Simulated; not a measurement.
# C₄H₆BFO₂: one molecule under many settings, part 2 of 2

Gaussian basis; the settings change from run to run. Earlier steps stand in the parts before.

### 9 rPW86-PBE/aug-cc-pVDZ

Options: unrestricted orbitals, the search for lower states set to full.

Contents of in.yaml:

```yaml
crystal:
  periodic: [false, false, false]
  atoms:
    - {symbol: C, position_ang: [-0.232800, -1.852606, -1.182597]}
    - {symbol: B, position_ang: [0.447704, -0.710357, -0.331851]}
    - {symbol: F, position_ang: [1.798316, -0.822651, -0.100267]}
    - {symbol: O, position_ang: [0.252044, 0.661246, -1.008643]}
    - {symbol: C, position_ang: [0.135756, 1.720487, -0.320359]}
    - {symbol: C, position_ang: [-0.076673, 1.732971, 1.047589]}
    - {symbol: C, position_ang: [-0.303756, 0.510345, 1.656014]}
    - {symbol: O, position_ang: [-0.207933, -0.605272, 1.059801]}
    - {symbol: H, position_ang: [-1.304959, -1.690184, -1.321524]}
    - {symbol: H, position_ang: [0.226076, -1.917749, -2.172622]}
    - {symbol: H, position_ang: [-0.102394, -2.822392, -0.695291]}
    - {symbol: H, position_ang: [0.168432, 2.651536, -0.888568]}
    - {symbol: H, position_ang: [-0.184077, 2.658938, 1.590680]}
    - {symbol: H, position_ang: [-0.628736, 0.456489, 2.696336]}
basis:
  gaussian: {orbitals: aug-cc-pVDZ}
magnetization: {spin_polarized: true, initial_magnetization: 0}
hamiltonian: {xc: {name: rPW86-PBE}}
scf: {lower_state_search: full}
output: {forces: true}
```

Launch:

```bash
$ dft run in.yaml --threads 4 --pin off --events-out ev --progress --plain --max-ram 11315MiB
```

Log, cut to the lines that bear on the results:

```text
Functional definition: rPW86-PBE
  name "rPW86-PBE"
  cite "Murray, Lee & Langreth, J. Chem. Theory Comput. 5, 2754 (2009) doi:10.1021/ct900365q"
  cite "Perdew, Burke & Ernzerhof, Phys. Rev. Lett. 77, 3865 (1996) doi:10.1103/PhysRevLett.77.3865"
  parent pbe
[...]
2017 factors; their error is unknown
[...]
mean field -11760.28217219 eV, -432.1823984224 hartree, gradient 3.0e-5 eV, S^2 0.000000; 0 other end points of the search recorded, 0 dependent functions left out
[...]
reference -11760.28241247 eV, -432.1824072525 hartree; 30, 30 occupied and 208, 208 virtual orbitals, 2017 factors
Total energy: -11760.28241247 eV, -432.1824072525 hartree
Atom 0 at    -0.232800    -1.852606    -1.182597 Å, force     0.068634     0.122830     0.090435 eV/Å
Atom 1 at     0.447704    -0.710357    -0.331851 Å, force    -0.764446    -0.378067    -0.401563 eV/Å
[...]
Atom 4 at     0.135756     1.720487    -0.320359 Å, force    -0.000076     1.094407     0.158716 eV/Å
Atom 5 at    -0.076673     1.732971     1.047589 Å, force     0.032242     0.340900     0.215931 eV/Å
Atom 6 at    -0.303756     0.510345     1.656014 Å, force    -0.159450     0.654704     0.876886 eV/Å
Atom 7 at    -0.207933    -0.605272     1.059801 Å, force    -0.145460    -1.380996    -0.119272 eV/Å
Atom 8 at    -1.304959    -1.690184    -1.321524 Å, force    -0.378788     0.037182    -0.061451 eV/Å
Atom 9 at     0.226076    -1.917749    -2.172622 Å, force     0.146575    -0.037931    -0.349140 eV/Å
Atom 10 at    -0.102394    -2.822392    -0.695291 Å, force     0.034656    -0.346185     0.154265 eV/Å
Atom 11 at     0.168432     2.651536    -0.888568 Å, force     0.009143     0.350673    -0.206236 eV/Å
Atom 12 at    -0.184077     2.658938     1.590680 Å, force    -0.043749     0.377199     0.221228 eV/Å
Atom 13 at    -0.628736     0.456489     2.696336 Å, force    -0.123057    -0.012965     0.387635 eV/Å
Dipole moment:    -0.404200     0.747674     0.367918 e Å
```

Wall time 22 s (4 threads of Arm Neoverse V2, shared host).

Largest force 1.394 eV/Å, dipole 4.45 D, ⟨S²⟩ 0.000.

### 10 B3LYP/6-31++G**

This run has atoms shaken by 0.08 Å, D3(BJ) with three-body dispersion, the search for lower states set to light.

Contents of in.yaml:

```yaml
crystal:
  periodic: [false, false, false]
  atoms:
    - {symbol: C, position_ang: [-0.389665, -1.910942, -1.176006]}
    - {symbol: B, position_ang: [0.489555, -0.550102, -0.280396]}
    - {symbol: F, position_ang: [1.718563, -0.910272, 0.049371]}
    - {symbol: O, position_ang: [0.203831, 0.633402, -0.945497]}
    - {symbol: C, position_ang: [0.139952, 1.678988, -0.179509]}
    - {symbol: C, position_ang: [-0.210234, 1.640289, 1.140287]}
    - {symbol: C, position_ang: [-0.258534, 0.499137, 1.650049]}
    - {symbol: O, position_ang: [-0.204553, -0.582831, 1.103163]}
    - {symbol: H, position_ang: [-1.342028, -1.702033, -1.379967]}
    - {symbol: H, position_ang: [0.317627, -1.966588, -1.983735]}
    - {symbol: H, position_ang: [-0.110889, -2.791853, -0.736469]}
    - {symbol: H, position_ang: [0.142994, 2.525079, -1.028030]}
    - {symbol: H, position_ang: [-0.101981, 2.606073, 1.498858]}
    - {symbol: H, position_ang: [-0.686475, 0.380438, 2.695568]}
basis:
  gaussian: {orbitals: "6-31++G**"}
hamiltonian: {xc: {name: B3LYP}, dispersion: d3bjatm}
scf: {lower_state_search: light}
output: {forces: true}
```

Same command.

Log, cut to the lines that bear on the results:

```text
Functional definition: B3LYP
  name "B3LYP"
  cite "Stephens, Devlin, Chabalowski & Frisch, J. Phys. Chem. 98, 11623 (1994) doi:10.1021/j100096a001"
  cite "Becke, Phys. Rev. A 38, 3098 (1988) doi:10.1103/PhysRevA.38.3098"
  cite "Lee, Yang & Parr, Phys. Rev. B 37, 785 (1988) doi:10.1103/PhysRevB.37.785"
  cite "Vosko, Wilk & Nusair, Can. J. Phys. 58, 1200 (1980) doi:10.1139/p80-159"
[...]
1656 factors; integrals over basis functions are off by at most 1.2e-3 eV
[...]
mean field -11733.20788514 eV, -431.1874367250 hartree, gradient 4.8e-5 eV, S^2 0.000000; 0 other end points of the search recorded, 0 dependent functions left out
[...]
reference -11733.20826239 eV, -431.1874505886 hartree; 30, 30 occupied and 158, 158 virtual orbitals, 1656 factors
Total energy: -11733.74772935 eV, -431.2072756336 hartree
[...]
Atom 4 at     0.139952     1.678988    -0.179509 Å, force    -1.053787     2.000486    -5.569821 eV/Å
Atom 5 at    -0.210234     1.640289     1.140287 Å, force     2.577674     8.378997    -5.331560 eV/Å
Atom 6 at    -0.258534     0.499137     1.650049 Å, force    -3.735261    -5.192874     9.188928 eV/Å
Atom 7 at    -0.204553    -0.582831     1.103163 Å, force     0.810283    -3.160358    -2.304407 eV/Å
Atom 8 at    -1.342028    -1.702033    -1.379967 Å, force    -3.922554     0.463697    -1.063163 eV/Å
Atom 9 at     0.317627    -1.966588    -1.983735 Å, force    -0.286205     0.291796    -1.617333 eV/Å
Atom 10 at    -0.110889    -2.791853    -0.736469 Å, force    -0.282266    -2.535746     1.950149 eV/Å
Atom 11 at     0.142994     2.525079    -1.028030 Å, force     0.061020    -0.541923     3.092558 eV/Å
Atom 12 at    -0.101981     2.606073     1.498858 Å, force    -0.553971     1.424085     1.988542 eV/Å
Atom 13 at    -0.686475     0.380438     2.695568 Å, force     0.798734     0.494495    -0.499780 eV/Å
Dipole moment:    -0.214725     1.118318     0.445875 e Å
```

It took 4.5 s on 4 threads of Arm Neoverse V2, shared host.

Largest force 11.196 eV/Å, dipole 5.87 D.

### 11 All runs side by side

```tsv
level	charge	multiplicity	geometry	functions	energy (eV)	time
HSE06/cc-pVTZ	0	1	relaxed, point charge	324	-11727.137	8.5 s
LC-wPBE/6-31G	-1	2	shaken	84	-11721.279	2.7 s
r2SCAN50/6-31G*	0	1	shaken	132	-11725.708	18 s
B2PLYP/def2-SVP	1	2	relaxed	142	-11706.338	53 s
RPBE/def2-TZVP	0	1	shaken	284	-11740.120	28 s
wB97M-V/def2-SVP	0	1	relaxed	142	-11723.280	9 s
r2SCANh/6-31++G**	0	1	relaxed	188	-11736.477	18 s
rPW86-PBE/aug-cc-pVDZ	0	1	relaxed	238	-11760.282	22 s
B3LYP/6-31++G**	0	1	shaken	188	-11733.748	4.5 s
```

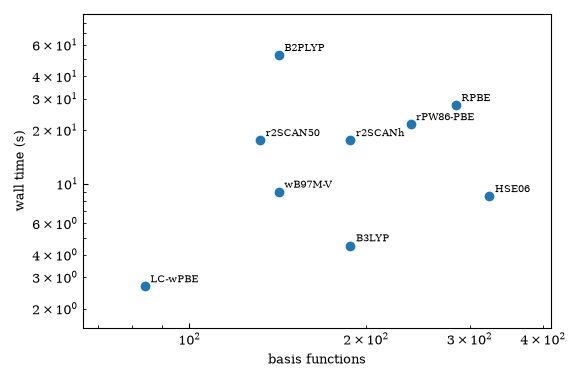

Wall time against the number of basis functions (shared host).

### 12 What came out

The summary covers parts 1 to 2.

```
                                         quantity                  value
                                             runs                      9
                                         quickest   LC-wPBE/6-31G, 2.7 s
                                          slowest  B2PLYP/def2-SVP, 53 s
spread of total energies, same state and geometry                37.0 eV
                  dipole, same state and geometry         4.45 to 4.71 D
```

What this shows: Run time spans a factor of 20, from LC-wPBE/6-31G to B2PLYP/def2-SVP. The jobs differ in tasks and options as well as level. Total energies at one charge and spin differ by 37 eV between levels, so only differences within one level mean anything. At the PBE0-D4/def2-TZVP geometry and in the same state, the sound runs without point charges leave forces up to 1.39 eV/Å (rPW86-PBE/aug-cc-pVDZ), against 49.0 eV/Å where the atoms were moved.
